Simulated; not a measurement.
In: single-point calculation

- system: In (P6₃/mmc, 2 atoms in the cell)
- method: DFT, PBE, dispersion d3bj, plane waves, PAW, no spin polarisation

The structure derives from a Materials Project entry. Figures and captions count atoms from 1; the log counts them from 0 in places.

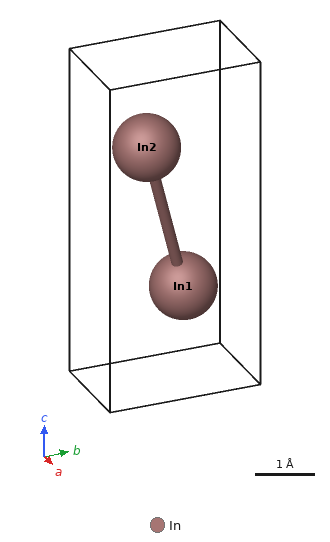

**Figure 1.** The structure (ball-and-stick view of the cell of the calculation, seen slightly off an axis; atoms are numbered from 1 in the order of the input). Near neighbours in the crystal (not all of them lie inside the picture): In has 12 In at 3.44 to 3.45 Å.

### The input
```yaml
crystal:
  lattice:
    - [3.4382549162, 0.0, 0.0]
    - [-1.7191274581, 2.9776161021, 0.0]
    - [0.0, 0.0, 5.6382612675]
  atoms:
    - { symbol: In, position: [0.3333333333, 0.6666666667, 0.25] }
    - { symbol: In, position: [0.6666666667, 0.3333333333, 0.75] }
basis:
  ecutwfc: 420
kpoints:
  mp_grid: { grid: [12, 12, 6], shift: [0.5, 0.5, 0.5] }
hamiltonian:
  xc: pbe
  dispersion: d3bj
scf:
  occupations: { method: gaussian, width: 0.1 }
output:
  forces: true
  eigenvalues: true
  stress: true
```

Run on 1 thread of Intel Xeon @ 2.50GHz (Skylake/Cascade Lake), 64 GiB of memory available, shared host.

Launch command:
```bash
dft run input.yaml --threads 1 --pin off --max-ram 2560MiB --backend cpu --events-out ev --progress --plain --runs-dir out
```

### What the program printed
```
Warning: crystal.symmetry: narrowed to the stabiliser of the k-point mesh — unitary ops 24 → 8; excluded 16 operations that carry a point of the 12×12×6 mesh (shift [0.5, 0.5, 0.5]) off the mesh (the run samples exactly the mesh kpoints.mp_grid names, as under crystal.symmetry.detect: false, and its converged state has the mesh's symmetry, not the crystal's; ε∞, the Born charges and the force constants of a linear response (`dielectric:` by the response, `phonons.method: dfpt`) are averaged over those of the crystal's operations that the state keeps within a tolerance, where `mesh_tensors`, `unaveraged_element` or `gamma_mean_max_change_ev_ang2` stands beside them; a row that `dielectric.field_direction` solves alone is averaged likewise, with nothing beside; a Γ-centred mesh of equal divisions is mapped onto itself by every operation and keeps the whole group, as does a half-shifted one under kpoints.further_shifts: images)
Engine: dft, x86_64-unknown-linux-gnu
Pseudopotentials: kind: paw
Pseudopotential: In, paw, valence charge 13, recommended cutoff 420 eV (normal), In.paw
Functional definition: PBE
  parameter kappa = 0.804
  parameter beta = 0.06672455060314922
  exchange = pbe_x(kappa = kappa, mu = beta*pi^2/3)
  correlation = pbe_c(beta = beta)
Crystal: 2 atoms, lattice volume = 57.723 Å³
Basis set: ecut = 420 eV, 1099 PW (Γ), exchange–correlation on 48×48×80 points (8 copies of the dense FFT grid, shifted against one another)
Bands: 17, of which v1, the nominal top of the filled ones, is band 13 counted from 1 (12 counted from 0)
Symmetry: 8 space group operations
k-points: 126 of 864
Non-local potential: In, projectors of the file, l = 0: 2, l = 1: 2, l = 2: 2, l = 3: 2
PAW form: soft (Blöchl's): semilocal exchange-correlation on the pseudo side does not see the compensation charge
PAW one-centre angular grid: In, 590 points (default); XC on 64 Gauss nodes
Initial density: superposition of atomic densities (neutral atoms: chi_scale 0, normalization atom), corrected by the library's trained network
Initial wavefunctions: pseudopotential atomic-orbital guess
Functional: x = pbe(κ = 0.804, μ = 0.2195149727645171), c = pbe(β = 0.06672455060314922)
SCF iter   1: F=—  HF=-11196.282547 eV  |F-HF|=—  |Δ(HF+E_count)|=         —  Δρ=1.05e-3  dr2=3.32e-4  ethr=1.77e-3  ⟨swp⟩=5.6  Hψ=10473  notcnv=0
preconditioner: auto → Kerker (q_TF=auto, 2.389 Å⁻¹)  [metal: Δε(μ)=0.085 eV  Ē_g=15.574 eV  σ=0.100 eV  W_gap=0.45  n_scr=22 (ndim 8)  ℏωp=24.9 eV  f_vac=0.000  D(μ)=0.82/eV (n_scr^D=2)]
SCF iter   2: F=—  HF=-11196.281211 eV  |F-HF|=—  |Δ(HF+E_count)|=   1.34e-3  Δρ=4.65e-4  dr2=1.24e-4  ethr=1.28e-6  ⟨swp⟩=2.0  Hψ=4504  notcnv=0
SCF iter   3: F=—  HF=-11196.281261 eV  |F-HF|=—  |Δ(HF+E_count)|=   4.98e-5  Δρ=2.89e-4  dr2=3.66e-5  ethr=4.77e-7  ⟨swp⟩=2.4  Hψ=3683  notcnv=0
SCF iter   4: F=—  HF=-11196.281284 eV  |F-HF|=—  |Δ(HF+E_count)|=   2.32e-5  Δρ=1.05e-4  dr2=3.60e-6  ethr=1.41e-7  ⟨swp⟩=2.0  Hψ=2512  notcnv=0
iter 5 did not close the SCF: its close was put off for the readings that it lacked (scf_convergence_deferred on its scf_iter line)
SCF iter   5: F=-11196.281283 eV  HF=-11196.281283 eV  |F-HF|=1.22e-8  |Δ(HF+E_count)|=   1.06e-6  Δρ=9.43e-6  dr2=3.28e-8  ethr=1.38e-8  ⟨swp⟩=2.0  Hψ=3755  notcnv=0
SCF iter   6: F=-11196.281283 eV  HF=-11196.281283 eV  |F-HF|=5.94e-9  |Δ(HF+E_count)|=   2.56e-8  Δρ=4.33e-6  dr2=7.29e-9  ethr=1.26e-10  ⟨swp⟩=2.6  Hψ=7054  notcnv=0
SCF 1 converged in 6 iterations: F = -11196.281283 eV  dr2 = 7.29e-9
  greatest PAW one-centre occupation: 0.982 electrons in one spin orbital (limit 2), on the In atom at site 1 (counted from 0), in its partial waves of l = 2
```

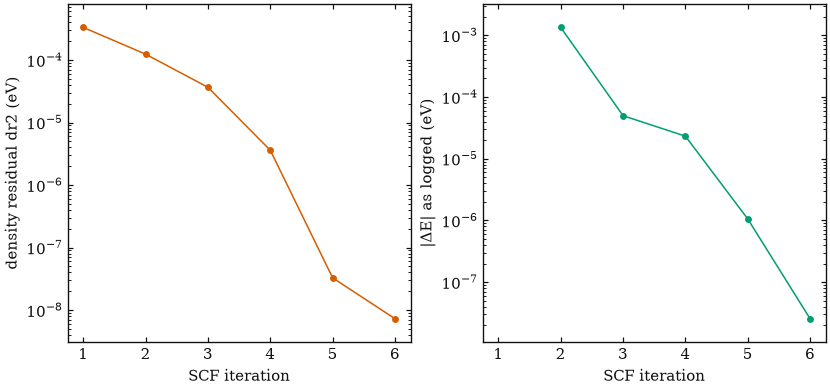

**Figure 2.** Convergence of the self-consistent field: density residual dr2 and size of the energy change against the SCF iteration. The residual falls at every step.

```
SCF converged after 6 iterations
Free energy (F): -11196.281283 eV
Harris-Foulkes:  -11196.281283 eV  (|F-HF|=5.94e-9)
Internal energy: -11196.277170 eV  (E = F + TS)
E sigma→0 (E₀):  -11196.279227 eV
Entropy (-TS):   -0.004112 eV (-2.056 meV/atom)
Fermi energy:    8.974970 eV
--- Per-component energies (eV) ---
  E_band       = -78.367545
  E_kinetic    = 480.604367
  E_local      = -2268.862868  (includes V_loc(G=0)·N_el)
  E_nonlocal   = 731.964569
  E_hartree    = 886.786212
  E_xc         = -431.243423
  E_vxc        = -198.843994  (∫ρ·V_xc dr)
  E_paw        = -8303.589452  (= ΣΔE_a)
  E_vpaw       = -596.806420  (= ΣTr[D̂ρ^β])
  E_aug_tail   = 0.000051  (compensation charges beyond the density's cutoff)
  E_ewald      = -2291.324866
  E_disp       = -0.611761  (pairwise vdW)
  E_smearing   = -0.004112  (= −TS)
  E_closure    = 0.000000  (closes the sum)
  Σ components = -11196.281283   (vs F -11196.281283, Δ=0.00e0)
--- Forces (eV/Å), atoms counted from 1 ---
  atom   1  In     0.00121395    -0.00070088    -0.00000000
  atom   2  In    -0.00121395     0.00070088     0.00000000
  max |Σ_I F_I| component: 1.73e-18 eV/Å
--- Stress (GPa, compression-positive) ---
       -3.245897       0.104517      -0.000000
        0.104517      -3.125211       0.000000
       -0.000000       0.000000      -2.685049
  P = ⅓ Tr σ = -3.0187 GPa (-30.187 kbar)
--- Band table (eV; the first three rows and the last of 126) ---
  k-point 0: bands = ["-5.6358", "-5.6082", "-5.5777", "-5.5710", "-5.5594", "-5.5497", "-5.5123", "-5.5112", "-5.3760", "-5.3657", "0.1763", "4.3228", "6.5315", "15.6127", "16.0355", "17.9622", "18.1281"]
  k-point 1: bands = ["-5.6302", "-5.6056", "-5.5947", "-5.5825", "-5.5698", "-5.5604", "-5.4780", "-5.4773", "-5.3861", "-5.3776", "0.4572", "3.0099", "8.3993", "15.7190", "15.8677", "16.2893", "17.7025"]
  k-point 2: bands = ["-5.6214", "-5.6116", "-5.5952", "-5.5843", "-5.5838", "-5.5748", "-5.4396", "-5.4371", "-5.4074", "-5.4019", "1.0235", "1.8779", "10.6309", "13.1013", "16.3509", "16.7179", "17.1171"]
  k-point 125: bands = ["-5.6955", "-5.6713", "-5.6507", "-5.6209", "-5.5044", "-5.4443", "-5.3768", "-5.3438", "-5.3432", "-5.3395", "4.6844", "5.4446", "6.6626", "7.4346", "13.7772", "13.8277", "14.7013"]
```

### Key numbers

```tsv
quantity	value
outcome	converged
space group (tolerance 0.01 Å)	P6₃/mmc (194)
electrons treated	26
free energy	−11196.2813 eV
Fermi energy	8.975 eV
gap on the k-point mesh	none (metallic)
pressure	−3.02 GPa
largest force (length of the vector)	0.001 eV/Å
wall time	5.6 s
peak memory	0.48 GiB
```

Settings chosen away from the usual ones: kpoints.mp_grid.shift set to [0.5, 0.5, 0.5]; kpoints.mp_grid.grid set to [12, 12, 6] (from [15, 15, 8]). These settings are looser than, or depart from, a standard set-up, so the numbers are not reference values for this system. The program warns: the k-point mesh lowers the symmetry that the run can use.
